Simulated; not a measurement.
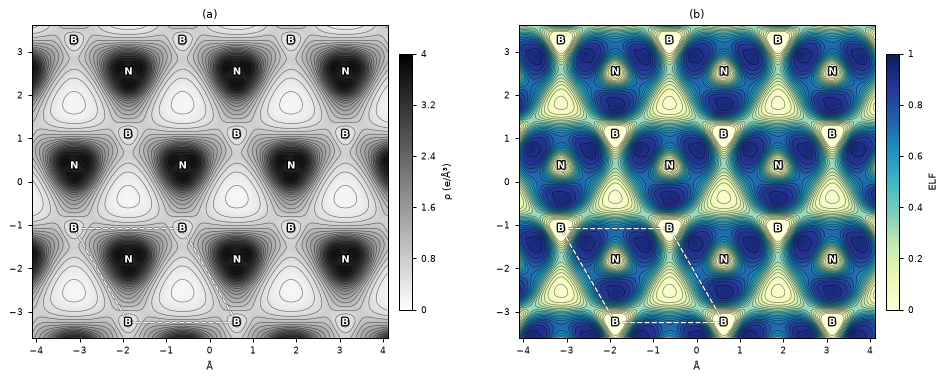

BN. (a) valence pseudo-density; (b) ELF on the (001) plane of the conventional cell.

Space group P6₃/mmc; PAW files of the earlier set (soft_1).

Method: DFT PBEsol, scalar-relativistic, plane waves, PAW.

Core electrons are frozen (PAW), and the valence fields are smoothed inside the atomic spheres.

```
B N
1.0
     2.50378    0.00000    0.00000
    -1.25189    2.16833    0.00000
     0.00000    0.00000    7.03410
B N
2 2
Direct
  0.33333 0.66667 0.25000
  0.66667 0.33333 0.75000
  0.33333 0.66667 0.75000
  0.66667 0.33333 0.25000
```

Q: Read the bonding off the picture.

A: The section cuts through B and N sites.
B–N (1.45 Å): ρ is about 1.8 e/Å³ halfway; the ELF peaks at about 0.95 between the atoms; a shared but strongly polarised pair.
Between the atoms the lowest density in this plane is 0.14 e/Å³.

Q: Does the calculation give a band gap?

A: It is gapped, with a Kohn–Sham gap of 4.3 eV on the k-point mesh, an upper bound to the gap of this method.

The PBEsol single point behind this (4 atoms in its input) needed 1.1 s of wall time on one thread of AMD EPYC 9R45 (Zen 5), with a peak memory of 0.36 GiB. The host was shared, and the program was a development build.
